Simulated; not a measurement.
**SiHClOF2: frequency calculation**

The run: frequency calculation of SiHClOF2. Method and program: RKS PBE0-D4/def2-TZVP.

The geometry comes from this level: PBE0-D4/def2-TZVP. Figures and captions count atoms from 1; the log counts them from 0 in places.

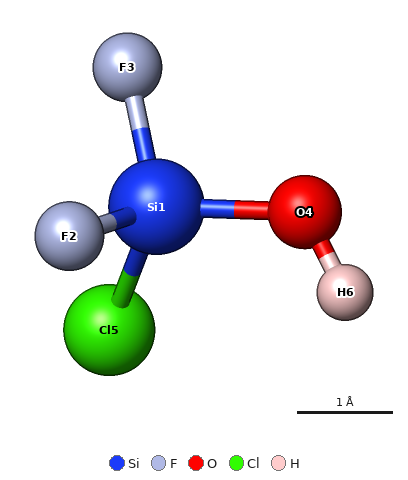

Fig. 1: The structure (ball-and-stick view, seen at a tilt; atoms are numbered from 1 in the order of the input).

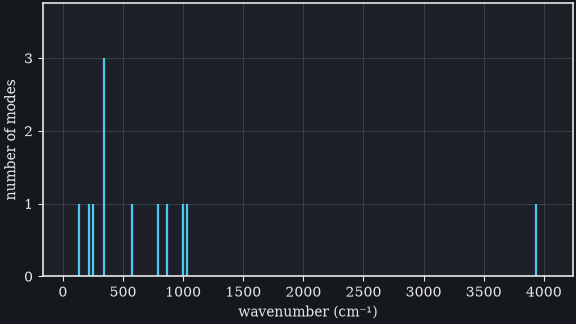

Fig. 2: Harmonic vibrational wavenumbers from the force constants; neighbouring modes closer than 17 cm⁻¹ are counted in one stick. 12 modes from 137 to 3937 cm⁻¹, none imaginary.

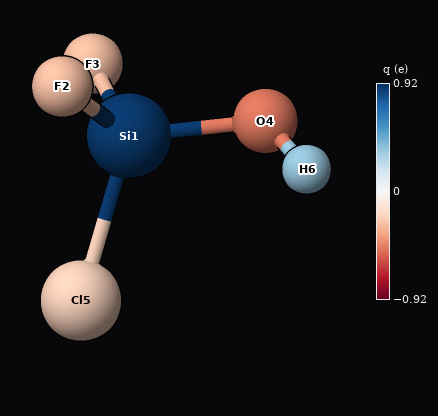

Fig. 3: Mulliken charges, as the colour of each atom (ball-and-stick view, seen at a tilt; atoms are numbered from 1 in the order of the input; Mulliken charges depend strongly on the basis). By element: Si +0.88, F −0.27, O −0.48, Cl −0.20 and H +0.34 e.

The input that produced these results follows, with the program's output.

The input:
```yaml
crystal:
  periodic: [false, false, false]
  atoms:
    - {symbol: Si, position_ang: [0.794251, 1.060583, 0.480054]}
    - {symbol: F, position_ang: [0.327062, 2.514120, 0.865799]}
    - {symbol: F, position_ang: [-0.108132, 0.570510, -0.705545]}
    - {symbol: O, position_ang: [2.313090, 1.041216, -0.046625]}
    - {symbol: Cl, position_ang: [0.508331, -0.120619, 2.091830]}
    - {symbol: H, position_ang: [3.034113, 1.149032, 0.574693]}
basis:
  gaussian: {orbitals: def2-TZVP}
hamiltonian: {xc: pbe0, dispersion: d4}
phonons: {temperatures: {t_min: 298.15, t_max: 900, t_step: 200}}
```

Command:
```bash
dft run in.yaml --threads 4 --pin off --events-out ev --progress --plain --max-ram 46080MiB --backend cuda --devices 0, --max-vram 37GiB
```

Output:
```
Functional definition: PBE0
  name "PBE0"
  cite "Adamo & Barone, J. Chem. Phys. 110, 6158 (1999) doi:10.1063/1.478522"
  cite "Perdew, Burke & Ernzerhof, Phys. Rev. Lett. 77, 3865 (1996) doi:10.1103/PhysRevLett.77.3865"
  parent pbe
  parameter a = 0.25
  parameter kappa = 0.804
  parameter beta = 0.06672455060314922
  exchange = (1 - a)*pbe_x(kappa = kappa, mu = beta*pi^2/3) + a*exact_x
  correlation = pbe_c(beta = beta)
1043 factors; their error is unknown
mean field evaluation 1: about -27887.3692 eV, gradient 6.5e1 eV
mean field evaluation 2: about -27879.4385 eV, gradient 9.5e1 eV
mean field evaluation 4: about -27893.2710 eV, gradient 3.2e0 eV
mean field evaluation 8: about -27893.2845 eV, gradient 2.0e-2 eV
mean field evaluation 16: about -27893.3811 eV, gradient 9.3e-5 eV
mean field -27893.38114406 eV, -1025.0628502315 hartree, gradient 2.6e-5 eV, S^2 0.000000; 0 other end points of the search recorded, 0 dependent functions left out
the calculation of the forces begins
reference -27893.38116729 eV, -1025.0628510851 hartree; 29, 29 occupied and 144, 144 virtual orbitals, 1043 factors
these checks for a lower state are left out or cut short: stability, starts, cluster_reference, orbital_swaps, neighbouring_geometries, increment
1043 factors; their error is unknown
mean field -27893.38097006 eV, -1025.0628438371 hartree, gradient 1.9e-6 eV, S^2 0.000000; 0 other end points of the search recorded, 0 dependent functions left out
[... from here on the field's lines of each further geometry are left out, up to the last ...]
the calculation of the forces begins
reference -27893.38109470 eV, -1025.0628484174 hartree; 29, 29 occupied and 144, 144 virtual orbitals, 1043 factors
these checks for a lower state are left out or cut short: stability, starts, cluster_reference, orbital_swaps, neighbouring_geometries, increment
1043 factors; their error is unknown
mean field -27893.38107580 eV, -1025.0628477227 hartree, gradient 1.9e-6 eV, S^2 0.000000; 0 other end points of the search recorded, 0 dependent functions left out
the calculation of the forces begins
reference -27893.38109902 eV, -1025.0628485762 hartree; 29, 29 occupied and 144, 144 virtual orbitals, 1043 factors
Total energy: -27893.50413672 eV, -1025.0673701283 hartree
Atom 0 at     0.794251     1.060583     0.480054 Å, force     0.000397     0.000728     0.000207 eV/Å
Atom 1 at     0.327062     2.514120     0.865799 Å, force    -0.000262    -0.000774     0.000024 eV/Å
Atom 2 at    -0.108132     0.570510    -0.705545 Å, force    -0.000061     0.000116    -0.000581 eV/Å
Atom 3 at     2.313090     1.041216    -0.046625 Å, force     0.000722     0.000119     0.001167 eV/Å
Atom 4 at     0.508331    -0.120619     2.091830 Å, force    -0.000127     0.000114     0.000448 eV/Å
Atom 5 at     3.034113     1.149032     0.574693 Å, force    -0.000669    -0.000303    -0.001265 eV/Å
Dipole moment:     0.395060    -0.010711     0.232618 e Å
Vibrations: 136.57 219.48 246.58 332.38 341.98 347.90 575.29 794.13 866.40 997.62 1032.28 3936.79 cm⁻¹, zero-point energy 0.609220 eV
```

Results in brief:

- outcome: converged
- total energy: −27893.5041 eV
- mean-field energy: −27893.3812 eV
- dispersion energy: −0.1230 eV
- largest force (length of the vector): 0.001 eV/Å
- dipole moment: 2.20 D
- hardware: 4 CPU threads and a GPU, shared host
- wall time: 52 s (CPU time 61 s)
- peak memory: 0.88 GiB

Hardware: one NVIDIA H100 GPU, with 4 threads of AMD EPYC 7R13. The machine and GPU were shared, and the program was a development build.
